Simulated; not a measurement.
# Bands of AlN along high-symmetry lines

AlN in the hexagonal space group P6₃mc; a = 3.130 Å and c = 5.017 Å. The plot shows bands taken from a PBE calculation by the program (a plane-wave cutoff of 420 eV and 12 × 12 × 6 k-points). Dots are the computed points. Zero is the top of the valence band.

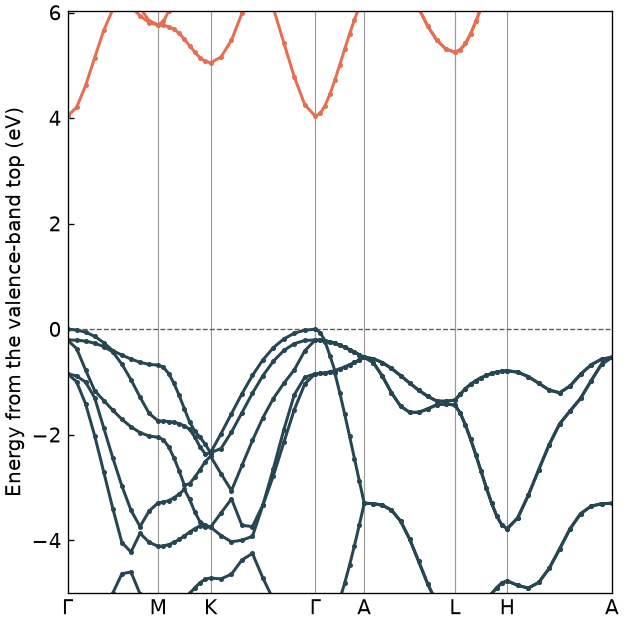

Both band edges lie at Γ on this path. The smallest gap on the path, 4.04 eV, is a vertical one to within 0.01 eV. PBE as a rule gives too small a gap, so the measured one is probably larger.

Cost of the run (SCF and bands, PBE, AlN, 4 atoms, k-mesh 12×12×6, cutoff 420 eV): 17 s of wall time on 1 × NVIDIA H100 80GB HBM3 (shared by up to 6 runs) with 3 threads of AMD EPYC 7R13 (Zen 3), shared host.
